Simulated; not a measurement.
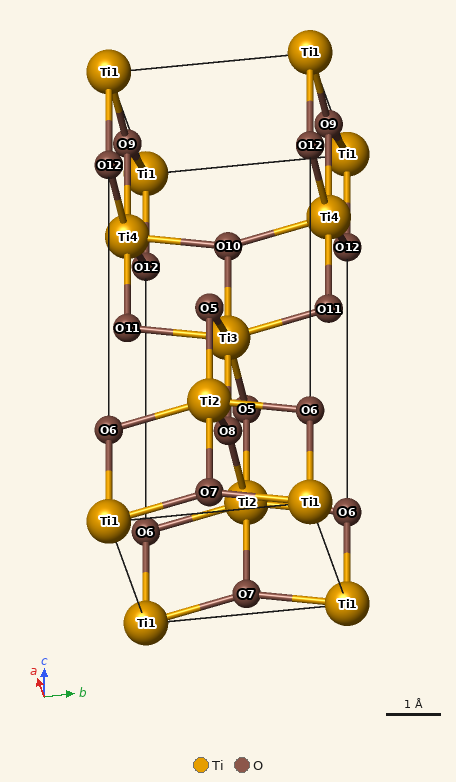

Fig. 1: The structure (ball-and-stick view of the cell of the calculation, seen at an oblique angle; atoms are numbered from 1 in the order of the input). An atom can appear more than once, as a periodic image.

## Single-point calculation of TiO₂

The run: single-point calculation of TiO₂ (12 atoms in the cell). Method and program: DFT r2SCAN+U, scalar-relativistic, plane waves, PAW, Ueff = 4 eV on Ti d, no spin polarisation.

The structure derives from a Materials Project entry. It belongs to a series of runs on one base structure; here: band edges sought over the zone. Figures and captions count atoms from 1; the log counts them from 0 in places.

The input
```yaml
crystal:
  lattice:
    - [3.7396189093, 0.0, 0.0]
    - [0.0, 3.8066290308, 0.0]
    - [0.0, 0.0, 9.7441263707]
  atoms:
    - { symbol: Ti, position: [0.0, 0.0, 0.0016078576] }
    - { symbol: Ti, position: [0.0, 0.5, 0.2483921424] }
    - { symbol: Ti, position: [0.5, 0.5, 0.5016078576] }
    - { symbol: Ti, position: [0.5, 0.0, 0.7483921424] }
    - { symbol: O, position: [0.0, 0.5, 0.4553009272] }
    - { symbol: O, position: [0.0, 0.0, 0.2049544218] }
    - { symbol: O, position: [0.0, 0.5, 0.0450455782] }
    - { symbol: O, position: [0.5, 0.5, 0.2946990728] }
    - { symbol: O, position: [0.5, 0.0, 0.9553009272] }
    - { symbol: O, position: [0.5, 0.5, 0.7049544218] }
    - { symbol: O, position: [0.5, 0.0, 0.5450455782] }
    - { symbol: O, position: [0.0, 0.0, 0.7946990728] }
basis:
  ecutwfc: 500
kpoints:
  mp_grid: { grid: [6, 6, 4] }
  band_path: { path: [VBM, CBM], npoints: 2 }
hamiltonian:
  xc: r2scan
  hubbard: { sites: [{ species: Ti, l: d, u_eff: 4.0 }] }
scf:
  occupations: { method: gaussian, width: 0.02 }
output:
  forces: true
  stress: true
  eigenvalues: true
checkpoint:
  read: start.run
  write: ck
  compress: false
  write_wavefunctions: false
  write_every: 100000
```

Command:
```bash
dft run input.yaml --threads 1 --pin off --max-ram 2560MiB --backend cpu --events-out ev --progress --plain --runs-dir out
```

What the program printed
```
Ti: projections on atomic orbitals take those of the free atom [Ne] 3s2 3p6 3d2 4s2, of charge +0.00 (hamiltonian.pseudopotentials.projection_atoms); the dataset's partial waves leave at most 4.1e-7 of an orbital's norm unspanned inside its sphere
O: projections on atomic orbitals take those of the free atom [He] 2s2 2p4, of charge +0.00 (hamiltonian.pseudopotentials.projection_atoms); the dataset's partial waves leave at most 1.9e-8 of an orbital's norm unspanned inside its sphere
Engine: dft, x86_64-unknown-linux-gnu
Pseudopotentials: kind: paw
Pseudopotential: Ti, paw, valence charge 12, recommended cutoff 500 eV (meta_gga), Ti.paw
Pseudopotential: O, paw, valence charge 6, recommended cutoff 500 eV (meta_gga), O.paw
Functional definition: r2SCAN
  parameter k0 = 0.174
  parameter k1 = 0.065
  parameter a1 = 4.9479
  exchange = r2scan_x(k0 = k0, k1 = k1, a1 = a1)
  correlation = r2scan_c
Crystal: 12 atoms, lattice volume = 138.711 Å³
Basis set: ecut = 500 eV, 3531 PW (Γ), exchange–correlation on 120×120×288 points (64 copies of the dense FFT grid, shifted against one another)
Bands: 60, of which v1, the nominal top of the filled ones, is band 48 counted from 1 (47 counted from 0)
Symmetry: 16 space group operations
Space group: Imma (ITA 74), of the structure as read, at distance tolerance 5.2e-5 Å
k-points: 48 of 144
Non-local potential: Ti, projectors of the file, l = 0: 3, l = 1: 2, l = 2: 3, l = 3: 1
Non-local potential: O, projectors of the file, l = 0: 2, l = 1: 2, l = 2: 1
PAW form: soft (Blöchl's): semilocal exchange-correlation on the pseudo side does not see the compensation charge
PAW frozen core: Ti, regenerated for the run's functional (the file was generated under x = pbe(κ = 0.804, μ = 0.2195149727645171), c = pbe(β = 0.06672455060314922))
PAW frozen core: O, regenerated for the run's functional (the file was generated under x = pbe(κ = 0.804, μ = 0.2195149727645171), c = pbe(β = 0.06672455060314922))
PAW one-centre angular grid: Ti, 590 points (default); XC on 160 Gauss nodes
PAW one-centre angular grid: O, 302 points (default); XC on 160 Gauss nodes
Initial density: read from a saved state, or passed on in memory by an earlier SCF of this step, an earlier step, the calling program or the single point that the run made first
Stability of the state it starts from, as read at its close in the unpolarized treatment: not read negative (Ritz values of 1 − χ₀K, real part plus size of imaginary part, from 1.0 to 1.0, by its mixing steps under the symmetry group of the SCF that read it)
Initial wavefunctions: pseudopotential atomic-orbital guess
Functional: x = r2scan, c = r2scan; τ floored in thin density (d = 2e-4 eV/Å³)
iter 1 solved again at ethr=8.43e-9 eV; its pass at ethr=3.10e-3 eV (dr2=8.09e-6 eV) is discarded
SCF iter   1: F=—  HF=-14572.334598 eV  |F-HF|=—  |Δ(HF+E_count)|=         —  Δρ=2.12e-7  dr2=5.83e-11  dr2_τ=7.19e-12  ethr=8.43e-9  ⟨swp⟩=4.5  Hψ=20713  notcnv=0
eigensolver tolerance schedule: the retry pair's looser diagonalisation over-reported the residual by 138734.78 of it (diagonalisation noise at 0.61 of the residual, at the tolerance the schedule requests for it); recorded, not acted on — ethr = c·dr2/N_el stays at c = 1.0e-1
preconditioner: auto → Resta (q_TF=auto, 2.566 Å⁻¹)  ε∞=6.6  [insulator: Δε(μ)=3.222 eV  Ē_g=10.650 eV  σ=0.020 eV  W_gap=1.00  n_scr=46 (ndim 8)  ℏωp=25.2 eV  f_vac=0.107  D(μ)=0.00/eV (n_scr^D=0)  ε∞_Penn≈6.6]
SCF iter   2: F=-14572.334597 eV  HF=-14572.334597 eV  |F-HF|=7.28e-11  |Δ(HF+E_count)|=   2.05e-7  Δρ=2.52e-7  dr2=8.38e-11  dr2_τ=1.40e-11  ethr=1.00e-12  ⟨swp⟩=6.6  Hψ=8609  notcnv=0
SCF 1 converged in 2 iterations: F = -14572.334597 eV  dr2 = 8.38e-11
  greatest PAW one-centre occupation: 1.000 electrons in one spin orbital (limit 2), on the Ti atom at site 3 (counted from 0), in its partial waves of l = 0
NSCF: frozen V_eff on 64 k-points
NSCF: frozen V_eff on 64 k-points
NSCF: frozen V_eff on 64 k-points
NSCF: frozen V_eff on 64 k-points
NSCF: frozen V_eff on 20 k-points
NSCF: frozen V_eff on 8 k-points
NSCF: frozen V_eff on 24 k-points
NSCF: frozen V_eff on 24 k-points
NSCF: frozen V_eff on 12 k-points
NSCF: frozen V_eff on 24 k-points
NSCF: frozen V_eff on 17 k-points
NSCF: frozen V_eff on 7 k-points
NSCF: frozen V_eff on 3 k-points
SCF converged after 2 iterations
Free energy (F): -14572.334597 eV
Harris-Foulkes:  -14572.334597 eV  (|F-HF|=7.28e-11)
Internal energy: -14572.334597 eV  (E = F + TS)
E sigma→0 (E₀):  -14572.334597 eV
Fermi energy:    8.559241 eV
--- Per-component energies (eV) ---
  E_band       = -1034.570625
  E_kinetic    = 2502.365669
  E_local      = -7185.400831  (includes V_loc(G=0)·N_el)
  E_nonlocal   = 378.369091
  E_hartree    = 2774.623309
  E_xc         = -966.719690
  E_vxc        = -1388.159614  (∫ρ·V_xc dr)
  E_hubbard    = 12.516617  (on-site DFT+U / exact-exchange correction)
  E_vhub       = 8.889351  (the Hubbard potential's part of the band-sum identity)
  E_paw        = -5492.263552  (= ΣΔE_a)
  E_vpaw       = -991.575375  (= ΣTr[D̂ρ^β])
  E_aug_tail   = 0.008807  (compensation charges beyond the density's cutoff)
  E_vtau       = 91.685593  (kinetic-family band-sum trace: ∫τ·v_τ [+ j·A + Jᵃ·Aᵃ] dr)
  E_ewald      = -6594.564662
  E_core_change = -1.269356  (= ΣΔE_core)
  E_smearing   = -0.000000  (= −TS)
  E_closure    = -0.000000  (closes the sum)
  Σ components = -14572.334597   (vs F -14572.334597, Δ=0.00e0)
--- Forces (eV/Å), atoms counted from 1 ---
  atom   1  Ti    -0.00000000     0.00000000    -0.00010026
  atom   2  Ti    -0.00000000     0.00000000     0.00010026
  atom   3  Ti    -0.00000000     0.00000000    -0.00010026
  atom   4  Ti    -0.00000000     0.00000000     0.00010026
  atom   5  O      0.00000000     0.00000000    -0.00002456
  atom   6  O     -0.00000000    -0.00000000    -0.00011447
  atom   7  O     -0.00000000    -0.00000000     0.00011447
  atom   8  O     -0.00000000     0.00000000     0.00002456
  atom   9  O      0.00000000     0.00000000    -0.00002456
  atom  10  O     -0.00000000    -0.00000000    -0.00011447
  atom  11  O     -0.00000000    -0.00000000     0.00011447
  atom  12  O     -0.00000000     0.00000000     0.00002456
  max |Σ_I F_I| component: 2.44e-19 eV/Å
--- Stress (GPa, compression-positive) ---
        4.153951       0.000000       0.000000
       -0.000000      -0.004494       0.000000
        0.000000       0.000000      -0.004618
  P = ⅓ Tr σ = 1.3816 GPa (13.816 kbar)
--- Band table (eV; the first three rows and the last of 48) ---
  k-point 0: bands = ["-52.6158", "-52.5917", "-52.5891", "-52.5641", "-27.9294", "-27.7623", "-27.7567", "-27.7361", "-27.7290", "-27.7175", "-27.7087", "-27.6564", "-27.6532", "-27.6369", "-27.6354", "-27.5826", "-11.6872", "-11.1395", "-11.0881", "-10.5002", "-10.4924", "-10.2834", "-10.2757", "-10.0501", "2.9551", "3.1146", "3.1614", "3.1809", "3.2174", "3.2190", "3.2802", "3.4107", "4.8952", "4.9229", "5.0254", "5.0452", "5.0818", "5.5373", "5.5519", "5.6976", "5.7409", "6.1281", "6.1406", "6.2739", "6.5662", "6.5914", "6.9011", "6.9031", "10.1701", "10.4494", "10.4839", "10.7806", "11.6712", "11.7959", "11.8292", "11.8932", "12.0164", "12.0179", "12.0478", "12.1240"]
  k-point 1: bands = ["-52.6139", "-52.6004", "-52.5802", "-52.5661", "-27.9167", "-27.8253", "-27.7338", "-27.7266", "-27.7208", "-27.7125", "-27.6926", "-27.6528", "-27.6500", "-27.6392", "-27.6376", "-27.5964", "-11.6439", "-11.3352", "-10.8918", "-10.5712", "-10.4530", "-10.3521", "-10.1991", "-10.0698", "2.9956", "3.1070", "3.1694", "3.1865", "3.2089", "3.2134", "3.2673", "3.3488", "4.9341", "5.0051", "5.0198", "5.0487", "5.0739", "5.4525", "5.6393", "5.7501", "5.8036", "6.0330", "6.0495", "6.1538", "6.6615", "6.6656", "6.8730", "6.8730", "10.1921", "10.3502", "10.5857", "10.7561", "11.6797", "11.7681", "11.8075", "11.9184", "11.9649", "11.9815", "12.1047", "12.1233"]
  k-point 2: bands = ["-52.6086", "-52.6086", "-52.5717", "-52.5717", "-27.8803", "-27.8803", "-27.7278", "-27.7278", "-27.7202", "-27.7202", "-27.6453", "-27.6453", "-27.6433", "-27.6433", "-27.6352", "-27.6352", "-11.5203", "-11.5203", "-10.7039", "-10.7039", "-10.4097", "-10.4097", "-10.1240", "-10.1240", "3.0745", "3.0745", "3.1889", "3.1889", "3.1999", "3.1999", "3.2652", "3.2652", "4.9653", "4.9653", "5.0592", "5.0592", "5.2649", "5.2649", "5.8220", "5.8220", "5.8851", "5.8851", "5.9610", "5.9610", "6.7866", "6.7866", "6.7896", "6.7896", "10.2550", "10.2550", "10.6870", "10.6870", "11.7098", "11.7098", "11.8465", "11.8465", "11.9952", "11.9952", "12.0487", "12.0487"]
  k-point 47: bands = ["-52.5847", "-52.5847", "-52.5847", "-52.5847", "-27.8919", "-27.8919", "-27.8919", "-27.8919", "-27.7646", "-27.7646", "-27.7646", "-27.7646", "-27.6172", "-27.6172", "-27.6172", "-27.6172", "-10.2659", "-10.2659", "-10.2659", "-10.2659", "-9.9902", "-9.9902", "-9.9902", "-9.9902", "2.6749", "2.6749", "2.6749", "2.6749", "2.7462", "2.7462", "2.7462", "2.7462", "3.4034", "3.4034", "3.4034", "3.4034", "4.1021", "4.1021", "4.1021", "4.1021", "5.4383", "5.4383", "5.4383", "5.4383", "6.7937", "6.7937", "6.7937", "6.7937", "11.3312", "11.3312", "11.3312", "11.3312", "11.3470", "11.3470", "11.3470", "11.3470", "12.4327", "12.4327", "12.4327", "12.4327"]
Occupation matrices written to [file]
```

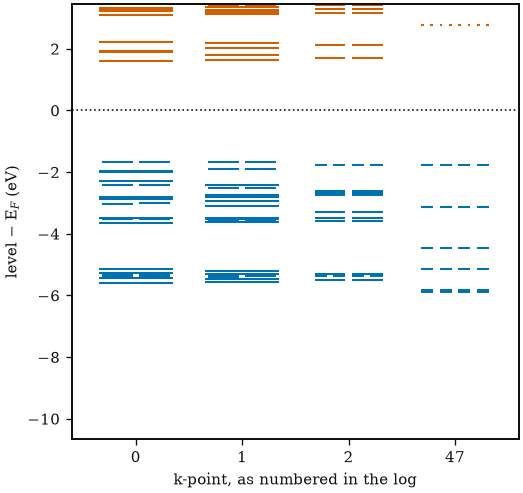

Fig. 2: Kohn–Sham levels near the Fermi level (dotted) at the few k-points that the log prints; levels within 0.02 eV of each other stand side by side. Among these points the highest filled and lowest empty levels are 3.27 eV apart; the gap on the full mesh, 3.22 eV, has an edge at a point that isn't printed.

Results in brief

| quantity | value |
| --- | --- |
| outcome | converged |
| space group (tolerance 0.01 Å) | Imma (74) |
| electrons treated | 96 |
| free energy | −14572.3346 eV |
| Fermi energy | 8.559 eV |
| gap on the k-point mesh | 3.22 eV |
| gap on the band path | 3.16 eV |
| pressure | 1.38 GPa |
| largest force (length of the vector) | under 0.001 eV/Å |
| hardware | 1 thread of Intel Xeon @ 2.90GHz (Ice Lake), 192 GiB of memory available, shared host |
| wall time | 2.5 min |
| peak memory | 1.3 GiB |
